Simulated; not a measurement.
**ZrCo3B2: relaxation and properties**

This session takes ZrCo3B2 and sets out to find the equilibrium cell and see whether it has a gap, which orbitals make up the states near it and how charge is shared.

Program: an electronic-structure code. Level of theory: DFT PBEsol, scalar-relativistic, plane waves, PAW. These are calculated values, not measurements.

## Step 1: The structure to begin with

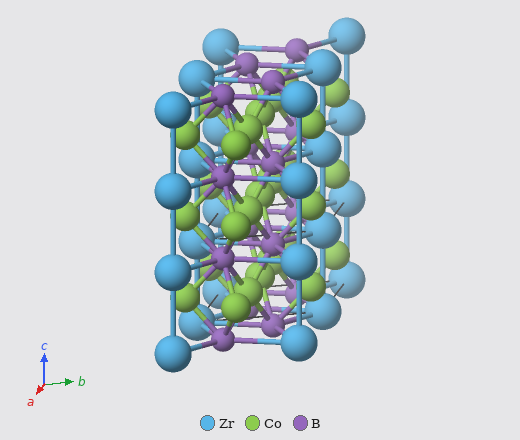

The starting structure, seen slightly off an axis (zirconium blue, cobalt green, boron purple). 2×1×3 cells are drawn. Atoms on the faces are drawn again on the opposite ones.

Structure file:

```xyz
6
Lattice="4.8630 0.0000 0.0000 -2.4315 4.2115 0.0000 0.0000 0.0000 3.0430" Properties=species:S:1:pos:R:3 pbc="T T T"
Zr    0.0000    0.0000    0.0000
Co    2.4315    0.0000    1.5215
Co    1.2157    2.1057    1.5215
Co   -1.2157    2.1057    1.5215
B     0.0000    2.8077    0.0000
B     2.4315    1.4038    0.0000
```

Source of the structure: the Crystallography Open Database.

## Step 2: Quick check of gap, pressure and forces

The input, input.yaml:

```yaml
crystal:
  lattice:
    - [4.8629993338, 0.0, 0.0]
    - [-2.4314996669, 4.2114809616, 0.0]
    - [0.0, 0.0, 3.043]
  atoms:
    - { symbol: Zr, position: [0.0, 0.0, 0.0] }
    - { symbol: Co, position: [0.5, 0.0, 0.5], spin: 3.0 }
    - { symbol: Co, position: [0.5, 0.5, 0.5], spin: 3.0 }
    - { symbol: Co, position: [0.0, 0.5, 0.5], spin: 3.0 }
    - { symbol: B, position: [0.3333333333, 0.6666666667, 0.0] }
    - { symbol: B, position: [0.6666666667, 0.3333333333, 0.0] }
basis:
  ecutwfc: 420
kpoints:
  mp_grid: { grid: [6, 6, 6] }
hamiltonian:
  xc: pbesol
scf:
  occupations: { method: gaussian, width: 0.1 }
  lower_state_search: "off"
output:
  forces: true
  stress: true
  eigenvalues: true
  populations: true
magnetization:
  spin_polarized: true
```

Started as:

```sh
dft run input.yaml --threads 1 --pin off --max-ram 2560MiB --backend cpu --events-out ev --progress --plain --runs-dir out
```

The program printed, cut to the lines that bear on the results:

```text
[...]
SCF converged after 19 iterations
Magnetization: -0.0000 μB (34.5000 up, 34.5000 down)
Absolute magnetization: 0.0000 μB (∫|ρ↑−ρ↓|, with the PAW one-centre terms)
Spin contamination: 0.0000 ħ² per cell (⟨S²⟩ above its minimum at these occupations)
Per-site moments (μB) at R_I (Å): [(-7.09382489871234e-6, 1.15815726444792), (-2.1766497016984018e-6, 0.8539539552282281), (-2.176649701653669e-6, 0.8539539552282285), (-2.176649701659188e-6, 0.8539539552282281), (3.0743207561724726e-7, 0.8539539552282281), (3.074320755575884e-7, [...]
Free energy (F): -19716.774392 eV
[...]
E sigma→0 (E₀):  -19716.767353 eV
Entropy (-TS):   -0.014078 eV (-2.346 meV/atom)
[...]
  atom   4  Co     0.00000000     0.00000000     0.00000000
  atom   5  B     -0.00000000     0.00000000     0.00000000
  atom   6  B     -0.00000000    -0.00000000    -0.00000000
[...]
--- Stress (GPa, compression-positive) ---
       -8.857309       0.000000      -0.000000
        0.000000      -8.857309      -0.000000
       -0.000000      -0.000000      -9.029161
  P = ⅓ Tr σ = -8.9146 GPa (-89.146 kbar)
--- Band table (eV; the first three rows and the last of 56) ---
[...]
--- Löwdin populations: 6 sites ---
  site symbol       q [e]    m [muB]
     0     Zr     11.5688    -0.0000
     1     Co     16.4412    -0.0000
     2     Co     16.4412    -0.0000
     3     Co     16.4412    -0.0000
     4      B      3.8247     0.0000
     5      B      3.8247     0.0000
  spilling = 0.006639 (of n_electrons = 69.000000)
```

Run time: 26 s. Hardware: 1 thread of Arm Neoverse V1, shared host; peak memory 0.41 GiB.

By site:

```csv
atom,Löwdin electrons
Zr1,11.57
Co2,16.44
Co3,16.44
Co4,16.44
B5,3.82
B6,3.82
```

The Löwdin counts miss 0.46 of the 69 electrons, which the atomic orbitals do not span, so they are no charges.

Read-out: pressure -8.9 GPa, largest force 0.00 eV/Å, gap on this mesh none (metal). Stress or forces are large, so a loose relaxation on a coarse mesh comes first.

## Step 3: Rough relaxation on the coarse mesh

The input, input.yaml:

```yaml
crystal:
  lattice:
    - [4.8629993338, 0.0, 0.0]
    - [-2.4314996669, 4.2114809616, 0.0]
    - [0.0, 0.0, 3.043]
  atoms:
    - { symbol: Zr, position: [0.0, 0.0, 0.0] }
    - { symbol: Co, position: [0.5, 0.0, 0.5] }
    - { symbol: Co, position: [0.5, 0.5, 0.5] }
    - { symbol: Co, position: [0.0, 0.5, 0.5] }
    - { symbol: B, position: [0.3333333333, 0.6666666667, 0.0] }
    - { symbol: B, position: [0.6666666667, 0.3333333333, 0.0] }
basis:
  ecutwfc: 420
kpoints:
  mp_grid: { grid: [6, 6, 6] }
hamiltonian:
  xc: pbesol
scf:
  occupations: { method: gaussian, width: 0.1 }
output:
  forces: true
  stress: true
  eigenvalues: true
relax:
  adjacent_minimum: "off"
  f_tol: 0.05
  max_steps: 80
  cell: { stress_tol: 0.5 }
```

Started as:

```sh
dft run input.yaml --threads 1 --pin off --max-ram 2560MiB --backend cpu --events-out ev --progress --plain --runs-dir out
```

The program printed:

```text
Warning: RAYON_NUM_THREADS=1 ignored (pool sized by the plan → 1); use --threads N
Engine: dft, aarch64-unknown-linux-gnu
Pseudopotentials: kind: paw
Pseudopotential: Zr, paw, valence charge 12, recommended cutoff 420 eV (normal), Zr.paw
Pseudopotential: Co, paw, valence charge 17, recommended cutoff 420 eV (normal), Co.paw
Pseudopotential: B, paw, valence charge 3, recommended cutoff 420 eV (normal), B.paw
Functional definition: PBEsol
  exchange = pbesol_x
  correlation = pbesol_c
Crystal: 6 atoms, lattice volume = 62.322 Å³
Basis set: ecut = 420 eV, 1193 PW (Γ), exchange–correlation on 72×72×48 points (8 copies of the dense FFT grid, shifted against one another)
Bands: 42, of which v1, the nominal top of the filled ones, is band 35 counted from 1 (34 counted from 0)
Symmetry: 24 space group operations
Space group: P6/mmm (ITA 191), of the structure as read, at distance tolerance 4.0e-5 Å
k-points: 28 of 216
Non-local potential: Zr, projectors of the file, l = 0: 3, l = 1: 2, l = 2: 2, l = 3: 2
Non-local potential: Co, projectors of the file, l = 0: 3, l = 1: 2, l = 2: 3, l = 3: 1
Non-local potential: B, projectors of the file, l = 0: 2, l = 1: 2, l = 2: 1
PAW form: soft (Blöchl's): semilocal exchange-correlation on the pseudo side does not see the compensation charge
PAW frozen core: Zr, regenerated for the run's functional, and the local potential with it (the file was generated under x = pbe(κ = 0.804, μ = 0.2195149727645171), c = pbe(β = 0.06672455060314922))
PAW frozen core: Co, regenerated for the run's functional, and the local potential with it (the file was generated under x = pbe(κ = 0.804, μ = 0.2195149727645171), c = pbe(β = 0.06672455060314922))
PAW frozen core: B, regenerated for the run's functional, and the local potential with it (the file was generated under x = pbe(κ = 0.804, μ = 0.2195149727645171), c = pbe(β = 0.06672455060314922))
PAW one-centre angular grid: Zr, 590 points (default); XC on 64 Gauss nodes
PAW one-centre angular grid: Co, 590 points (default); XC on 64 Gauss nodes
PAW one-centre angular grid: B, 110 points (default); XC on 64 Gauss nodes
Initial density: superposition of atomic densities (neutral atoms: chi_scale 0, normalization atom), corrected by the library's trained network
Initial wavefunctions: pseudopotential atomic-orbital guess
Functional: x = pbesol(κ = 0.804, μ = 0.12345679012345678), c = pbesol(β = 0.046)
SCF iter   1: F=—  HF=-19716.789451 eV  |F-HF|=—  |Δ(HF+E_count)|=         —  Δρ=1.71e-2  dr2=1.07e-1  ethr=1.77e-3  ⟨swp⟩=5.7  Hψ=4115  notcnv=0
preconditioner: auto → Kerker (q_TF=auto, 2.775 Å⁻¹)  [metal: Δε(μ)=0.066 eV  Ē_g=8.892 eV  σ=0.100 eV  W_gap=0.36  n_scr=26 (ndim 8)  ℏωp=30.8 eV  f_vac=0.000  D(μ)=2.81/eV (n_scr^D=26)]
SCF iter   2: F=—  HF=-19716.775843 eV  |F-HF|=—  |Δ(HF+E_count)|=   1.36e-2  Δρ=4.03e-3  dr2=7.12e-3  ethr=1.56e-4  ⟨swp⟩=2.7  Hψ=1898  notcnv=0  defer=28
SCF iter   3: F=—  HF=-19716.774654 eV  |F-HF|=—  |Δ(HF+E_count)|=   1.19e-3  Δρ=1.12e-3  dr2=7.68e-4  ethr=1.03e-5  ⟨swp⟩=2.1  Hψ=1969  notcnv=0  defer=28
SCF iter   4: F=—  HF=-19716.774406 eV  |F-HF|=—  |Δ(HF+E_count)|=   2.48e-4  Δρ=2.14e-4  dr2=2.63e-5  ethr=1.11e-6  ⟨swp⟩=2.0  Hψ=1614  notcnv=0  defer=28
SCF iter   5: F=—  HF=-19716.774392 eV  |F-HF|=—  |Δ(HF+E_count)|=   1.44e-5  Δρ=8.16e-5  dr2=2.43e-6  ethr=3.82e-8  ⟨swp⟩=2.0  Hψ=1634  notcnv=0  defer=28
SCF iter   6: F=—  HF=-19716.774392 eV  |F-HF|=—  |Δ(HF+E_count)|=   6.30e-8  Δρ=2.73e-5  dr2=3.41e-7  ethr=3.52e-9  ⟨swp⟩=2.2  Hψ=1809  notcnv=0  defer=28
SCF iter   7: F=—  HF=-19716.774392 eV  |F-HF|=—  |Δ(HF+E_count)|=   2.32e-8  Δρ=1.50e-5  dr2=1.24e-7  ethr=1.45e-10  ⟨swp⟩=7.7  Hψ=4703  notcnv=0
SCF iter   8: F=-19716.774392 eV  HF=-19716.774392 eV  |F-HF|=1.64e-9  |Δ(HF+E_count)|=   1.43e-8  Δρ=3.17e-6  dr2=3.65e-9  ethr=1.45e-10  ⟨swp⟩=3.8  Hψ=3314  notcnv=0
SCF 1 converged in 8 iterations: F = -19716.774392 eV  dr2 = 3.65e-9
relax step   1: F+E_penalty+E_count = -19716.77439183 eV  Δ(F+E_penalty+E_count) = +0.000e0 eV  max|allowed force component| = 3.701e-17 eV/Å  Δτ_max = 0.0000 Å  P = -8.914 GPa  Ω = 62.322 Å³  (8 SCF iters, dr2 threshold 1.00e-7 eV, accepted)
Crystal: 6 atoms, lattice volume = 60.720 Å³
Basis set: ecut = 420 eV, 1175 PW (Γ), exchange–correlation on 72×72×48 points (8 copies of the dense FFT grid, shifted against one another)
Initial density: handed on by an earlier stage of this run
Initial wavefunctions: those handed on with the density
iter 1 solved again at ethr=6.96e-5 eV; its pass at ethr=3.10e-3 eV (dr2=4.80e-2 eV) is discarded
SCF iter   1: F=—  HF=-19716.839915 eV  |F-HF|=—  |Δ(HF+E_count)|=         —  Δρ=1.03e-2  dr2=5.05e-2  ethr=6.96e-5  ⟨swp⟩=1.0  Hψ=4998  notcnv=0
preconditioner: auto → Kerker (q_TF=auto, 2.787 Å⁻¹)  [metal: Δε(μ)=0.032 eV  Ē_g=9.023 eV  σ=0.100 eV  W_gap=0.18  n_scr=26 (ndim 8)  ℏωp=31.2 eV  f_vac=0.000  D(μ)=2.48/eV (n_scr^D=26)]
SCF iter   2: F=—  HF=-19716.834545 eV  |F-HF|=—  |Δ(HF+E_count)|=   5.37e-3  Δρ=2.98e-3  dr2=5.58e-3  ethr=6.96e-5  ⟨swp⟩=1.6  Hψ=1203  notcnv=0
SCF iter   3: F=—  HF=-19716.833602 eV  |F-HF|=—  |Δ(HF+E_count)|=   9.43e-4  Δρ=7.05e-4  dr2=3.94e-4  ethr=8.08e-6  ⟨swp⟩=2.3  Hψ=1480  notcnv=0
SCF iter   4: F=—  HF=-19716.833572 eV  |F-HF|=—  |Δ(HF+E_count)|=   3.02e-5  Δρ=4.07e-4  dr2=8.71e-5  ethr=5.72e-7  ⟨swp⟩=2.0  Hψ=1698  notcnv=0
SCF iter   5: F=—  HF=-19716.833561 eV  |F-HF|=—  |Δ(HF+E_count)|=   1.08e-5  Δρ=3.69e-5  dr2=1.31e-6  ethr=1.26e-7  ⟨swp⟩=1.0  Hψ=1183  notcnv=0
SCF iter   6: F=-19716.833561 eV  HF=-19716.833561 eV  |F-HF|=1.09e-7  |Δ(HF+E_count)|=   2.09e-7  Δρ=1.22e-5  dr2=1.21e-7  ethr=8.70e-10  ⟨swp⟩=5.0  Hψ=4447  notcnv=0
SCF 2 converged in 6 iterations: F = -19716.833561 eV  dr2 = 1.21e-7
relax step   2: F+E_penalty+E_count = -19716.83356059 eV  Δ(F+E_penalty+E_count) = -5.917e-2 eV  max|allowed force component| = 1.480e-16 eV/Å  Δτ_max = 0.0000 Å  P = -2.560 GPa  Ω = 60.720 Å³  energy of the carried Pulay correction = +1.650e-3 eV  (6 SCF iters, dr2 threshold 6.00e-7 eV, accepted)
Crystal: 6 atoms, lattice volume = 60.116 Å³
Basis set: ecut = 420 eV, 1163 PW (Γ), exchange–correlation on 72×72×48 points (8 copies of the dense FFT grid, shifted against one another)
iter 1 solved again at ethr=1.52e-5 eV; its pass at ethr=3.10e-3 eV (dr2=1.05e-2 eV) is discarded
SCF iter   1: F=—  HF=-19716.840341 eV  |F-HF|=—  |Δ(HF+E_count)|=         —  Δρ=4.59e-3  dr2=1.04e-2  ethr=1.52e-5  ⟨swp⟩=1.0  Hψ=4986  notcnv=0
preconditioner: auto → Kerker (q_TF=auto, 2.792 Å⁻¹)  [metal: Δε(μ)=0.069 eV  Ē_g=9.075 eV  σ=0.100 eV  W_gap=0.35  n_scr=26 (ndim 8)  ℏωp=31.4 eV  f_vac=0.000  D(μ)=2.50/eV (n_scr^D=26)]
SCF iter   2: F=—  HF=-19716.839393 eV  |F-HF|=—  |Δ(HF+E_count)|=   9.49e-4  Δρ=1.34e-3  dr2=1.15e-3  ethr=1.50e-5  ⟨swp⟩=1.5  Hψ=1193  notcnv=0
SCF iter   3: F=—  HF=-19716.839232 eV  |F-HF|=—  |Δ(HF+E_count)|=   1.60e-4  Δρ=2.95e-4  dr2=6.11e-5  ethr=1.66e-6  ⟨swp⟩=1.7  Hψ=1198  notcnv=0
SCF iter   4: F=—  HF=-19716.839244 eV  |F-HF|=—  |Δ(HF+E_count)|=   1.13e-5  Δρ=1.59e-4  dr2=1.06e-5  ethr=8.86e-8  ⟨swp⟩=2.0  Hψ=1701  notcnv=0
iter 5 did not close the SCF: its close was put off for the readings that it lacked (scf_convergence_deferred on its scf_iter line)
SCF iter   5: F=-19716.839242 eV  HF=-19716.839242 eV  |F-HF|=1.47e-7  |Δ(HF+E_count)|=   1.53e-6  Δρ=1.97e-5  dr2=2.28e-7  ethr=1.53e-8  ⟨swp⟩=1.2  Hψ=1185  notcnv=0
SCF iter   6: F=-19716.839242 eV  HF=-19716.839242 eV  |F-HF|=1.59e-8  |Δ(HF+E_count)|=   5.63e-8  Δρ=7.58e-6  dr2=2.10e-8  ethr=3.31e-10  ⟨swp⟩=2.5  Hψ=3976  notcnv=0
SCF 3 converged in 6 iterations: F = -19716.839242 eV  dr2 = 2.10e-8
relax step   3: F+E_penalty+E_count = -19716.83924216 eV  Δ(F+E_penalty+E_count) = -5.682e-3 eV  max|allowed force component| = 1.850e-16 eV/Å  Δτ_max = 0.0000 Å  P = +0.054 GPa  Ω = 60.116 Å³  energy of the carried Pulay correction = +2.277e-3 eV  (6 SCF iters, dr2 threshold 6.00e-7 eV, accepted)
Initial wavefunctions: pseudopotential atomic-orbital guess (no wavefunctions were taken with the density)
iter 1 solved again at ethr=9.45e-8 eV; its pass at ethr=3.10e-3 eV (dr2=6.52e-5 eV) is discarded
SCF iter   1: F=—  HF=-19716.837239 eV  |F-HF|=—  |Δ(HF+E_count)|=         —  Δρ=1.76e-4  dr2=2.99e-6  ethr=9.45e-8  ⟨swp⟩=3.4  Hψ=7207  notcnv=0
preconditioner: auto → Kerker (q_TF=auto, 2.792 Å⁻¹)  [metal: Δε(μ)=0.069 eV  Ē_g=9.076 eV  σ=0.100 eV  W_gap=0.34  n_scr=26 (ndim 8)  ℏωp=31.4 eV  f_vac=0.000  D(μ)=2.49/eV (n_scr^D=26)]
SCF iter   2: F=—  HF=-19716.837232 eV  |F-HF|=—  |Δ(HF+E_count)|=   6.62e-6  Δρ=1.18e-4  dr2=2.52e-6  ethr=4.34e-9  ⟨swp⟩=2.4  Hψ=1959  notcnv=0
SCF iter   3: F=—  HF=-19716.837231 eV  |F-HF|=—  |Δ(HF+E_count)|=   6.61e-7  Δρ=2.81e-5  dr2=2.05e-7  ethr=3.65e-9  ⟨swp⟩=2.0  Hψ=1343  notcnv=0
SCF iter   4: F=—  HF=-19716.837232 eV  |F-HF|=—  |Δ(HF+E_count)|=   2.14e-8  Δρ=3.66e-6  dr2=4.07e-9  ethr=2.97e-10  ⟨swp⟩=2.0  Hψ=1592  notcnv=0
iter 5 did not close the SCF: its close was put off for the readings that it lacked (scf_convergence_deferred on its scf_iter line)
SCF iter   5: F=-19716.837232 eV  HF=-19716.837232 eV  |F-HF|=2.43e-9  |Δ(HF+E_count)|=   8.71e-9  Δρ=2.24e-6  dr2=3.22e-9  ethr=5.90e-12  ⟨swp⟩=2.0  Hψ=2151  notcnv=0
SCF iter   6: F=-19716.837232 eV  HF=-19716.837232 eV  |F-HF|=2.18e-11  |Δ(HF+E_count)|=  2.58e-10  Δρ=2.99e-7  dr2=2.97e-11  ethr=4.67e-12  ⟨swp⟩=2.1  Hψ=3338  notcnv=0
SCF 4 converged in 6 iterations: F = -19716.837232 eV  dr2 = 2.97e-11
relax step   4: F+E_penalty+E_count = -19716.83723152 eV  Δ(F+E_penalty+E_count) = +2.011e-3 eV  max|allowed force component| = 1.850e-16 eV/Å  Δτ_max = 0.0000 Å  P = +0.012 GPa  Ω = 60.116 Å³  stress off target by 4.98e-1 GPa  SCF on the basis re-selected at this cell (its energy is not comparable with the rows above)  (6 SCF iters)
basis re-selected at this cell: Δ(F+E_penalty+E_count) = +2.011e-3 eV, ΔP = -0.043 GPa vs the last step (what re-selecting the basis moved, of the pressure what is left beyond the Pulay correction that the steps carried, after the strain that the cell walked since its last selection, with what the two solves' SCF thresholds leave and, on support functions, any second-order correction that the steps lacked; it is no measure of the basis error at this ecutwfc). This SCF's stress stands 4.98e-1 GPa from its target on what of the cell is left free (relax.cell.stress_tol is 5.00e-1 GPa) and its largest allowed force component is 1.85e-16 eV/Å (relax.f_tol is 5.00e-2 eV/Å): within both
SCF converged after 6 iterations
Free energy (F): -19716.837232 eV
Harris-Foulkes:  -19716.837232 eV  (|F-HF|=2.18e-11)
Internal energy: -19716.824772 eV  (E = F + TS)
E sigma→0 (E₀):  -19716.831002 eV
Entropy (-TS):   -0.012459 eV (-2.077 meV/atom)
Fermi energy:    18.096992 eV
--- Per-component energies (eV) ---
  E_band       = -745.956728
  E_kinetic    = 1808.477168
  E_local      = -10416.456325  (includes V_loc(G=0)·N_el)
  E_nonlocal   = 1463.410190
  E_hartree    = 4417.651526
  E_xc         = -705.896223
  E_vxc        = -891.054555  (∫ρ·V_xc dr)
  E_paw        = -7496.207555  (= ΣΔE_a)
  E_vpaw       = -1545.637033  (= ΣTr[D̂ρ^β])
  E_aug_tail   = 0.000208  (compensation charges beyond the density's cutoff)
  E_ewald      = -8788.564161
  E_core_change = 0.760400  (= ΣΔE_core)
  E_smearing   = -0.012459  (= −TS)
  E_closure    = -0.000000  (closes the sum)
  Σ components = -19716.837232   (vs F -19716.837232, Δ=0.00e0)
--- Forces (eV/Å), atoms counted from 1 ---
  atom   1  Zr    -0.00000000     0.00000000     0.00000000
  atom   2  Co     0.00000000    -0.00000000     0.00000000
  atom   3  Co    -0.00000000    -0.00000000     0.00000000
  atom   4  Co     0.00000000     0.00000000     0.00000000
  atom   5  B      0.00000000     0.00000000    -0.00000000
  atom   6  B      0.00000000    -0.00000000     0.00000000
  max |Σ_I F_I| component: 3.70e-17 eV/Å
--- Stress (GPa, compression-positive) ---
        0.266744       0.000000       0.000000
        0.000000       0.266744      -0.000000
        0.000000      -0.000000      -0.498391
  P = ⅓ Tr σ = 0.0117 GPa (0.117 kbar)
--- Band table (eV; the first three rows and the last of 28) ---
  k-point 0: bands = ["-76.6653", "-76.6192", "-76.6192", "-40.4910", "-40.2080", "-40.2080", "-40.0658", "-40.0222", "-40.0222", "-39.8952", "-39.8952", "-39.7949", "-30.5534", "-8.6653", "-8.6653", "-8.1906", "6.5985", "11.7972", "11.7972", "12.2177", "13.1973", "13.4603", "13.8938", "15.1555", "15.1555", "15.7773", "15.7773", "17.1167", "17.1167", "17.2230", "17.2230", "17.3360", "17.3360", "17.5728", "18.5448", "18.6090", "18.8771", "19.5852", "19.5852", "22.3735", "22.3735", "24.1784"]
  k-point 1: bands = ["-76.6649", "-76.6189", "-76.6189", "-40.4905", "-40.2074", "-40.2074", "-40.0723", "-40.0281", "-40.0281", "-39.8947", "-39.8947", "-39.7945", "-30.5288", "-8.6401", "-8.6401", "-8.4288", "7.0382", "11.5925", "12.2430", "12.2430", "13.4305", "13.9697", "13.9894", "15.1777", "15.1777", "15.2307", "15.2307", "16.9466", "16.9466", "17.1782", "17.1782", "17.4753", "17.6617", "17.6617", "17.9897", "18.6112", "19.3056", "19.3056", "19.5492", "21.9784", "21.9784", "24.0275"]
  k-point 2: bands = ["-76.6641", "-76.6182", "-76.6182", "-40.4893", "-40.2062", "-40.2062", "-40.0853", "-40.0399", "-40.0399", "-39.8936", "-39.8936", "-39.7938", "-30.4792", "-8.8809", "-8.5892", "-8.5892", "8.2670", "10.9615", "12.1069", "13.4470", "13.4470", "14.4339", "14.4339", "14.7045", "15.0158", "15.3116", "15.3116", "16.6393", "16.6393", "17.1833", "17.2080", "17.2080", "17.2883", "17.3121", "17.3121", "18.4240", "18.4240", "18.6156", "21.7317", "22.8814", "22.8814", "23.1856"]
  k-point 27: bands = ["-76.6409", "-76.6409", "-76.6179", "-40.3387", "-40.3387", "-40.1790", "-40.0687", "-40.0687", "-40.0459", "-39.9206", "-39.8528", "-39.8528", "-30.4548", "-9.0829", "-8.5673", "-8.5673", "10.4863", "10.4863", "12.1080", "12.1080", "12.8965", "14.5525", "14.5525", "14.5910", "14.5910", "15.4220", "15.5819", "16.7047", "16.8509", "16.8509", "16.9193", "16.9193", "17.2339", "17.2339", "17.5879", "18.0434", "19.1270", "20.9645", "20.9645", "21.0302", "21.0302", "23.5419"]
--- Relaxed structure (3 steps of the walk, 3 accepted, 1 SCFs on fresh bases) ---
  F+E_penalty+E_count = -19716.83723152 eV   max|allowed force component| = 1.850e-16 eV/Å   (the final SCF, on the basis selected at the relaxed cell)
  cell:  # Å, volume = 60.1164 Å³
    - [4.799896096438156, 0.0, -3.937130201887854e-34]
    - [-2.399948048219078, 4.156831955041204, 2.309530578228111e-34]
    - [-1.9709132380349035e-34, -7.390924642630889e-35, 3.0129943606361054]
  atoms:
    - { symbol: Zr, position: [3.460206973075585e-34, -1.1750189638946177e-35, -2.4997550294625192e-36] }
    - { symbol: Co, position: [0.5, -1.1750189638946176e-35, 0.5] }
    - { symbol: Co, position: [0.5, 0.49999999999999994, 0.5] }
    - { symbol: Co, position: [-2.7755575615628914e-17, 0.49999999999999994, 0.5] }
    - { symbol: B, position: [0.3333333333333333, 0.6666666666666667, -2.7222606969201724e-35] }
    - { symbol: B, position: [0.6666666666666667, 0.3333333333333333, 2.024526875509754e-35] }
```

It took 22 s on 1 thread of Arm Neoverse V1, shared host; peak memory 0.36 GiB.

Relaxation path:

```
step  energy from step 1 (eV/cell)  largest force component (eV/Å)  pressure (GPa)  volume (Å³)
   1                        0.0000                          0.0000           -8.91        62.32
   2                       -0.0592                          0.0000           -2.56        60.72
   3                       -0.0648                          0.0000            0.05        60.12
   4                       -0.0628                          0.0000            0.01        60.12
```

Step 1 is the start. Step 4 repeats the geometry before it on a plane-wave basis chosen anew for that cell, so its energy need not be comparable with the rows above.

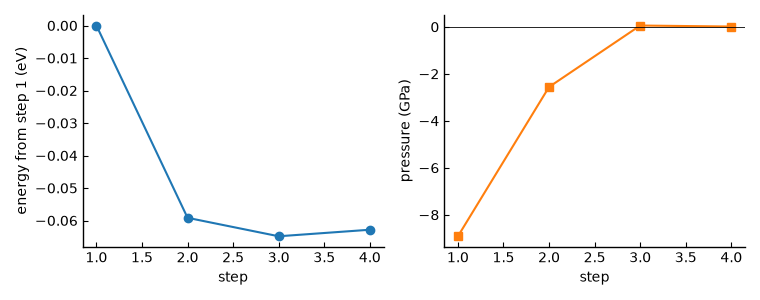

Energy and pressure along the relaxation.

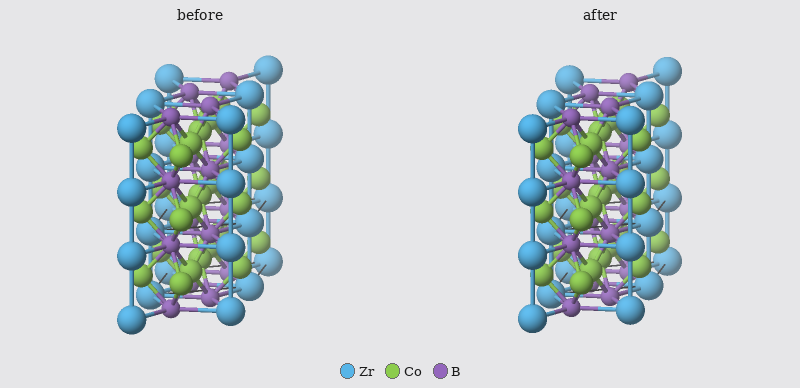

The structure before (left) and after (right) the relaxation, drawn at the same scale. The change is too small to see at this scale.

|  | before | after | change |
| --- | --- | --- | --- |
| a (Å) | 4.863 | 4.800 | -1.3 % |
| b (Å) | 4.863 | 4.800 | -1.3 % |
| c (Å) | 3.043 | 3.013 | -1.0 % |
| volume (Å³/atom) | 10.39 | 10.02 | -3.5 % |
| shortest distance (Å) | 2.070 | 2.047 | -1.1 % |
| space group (0.01 Å) | P6/mmm | P6/mmm | same |

Forces and stress were held to the start's 24 operations: a distortion of lower symmetry was not tested.

[end of part 1 of 3]
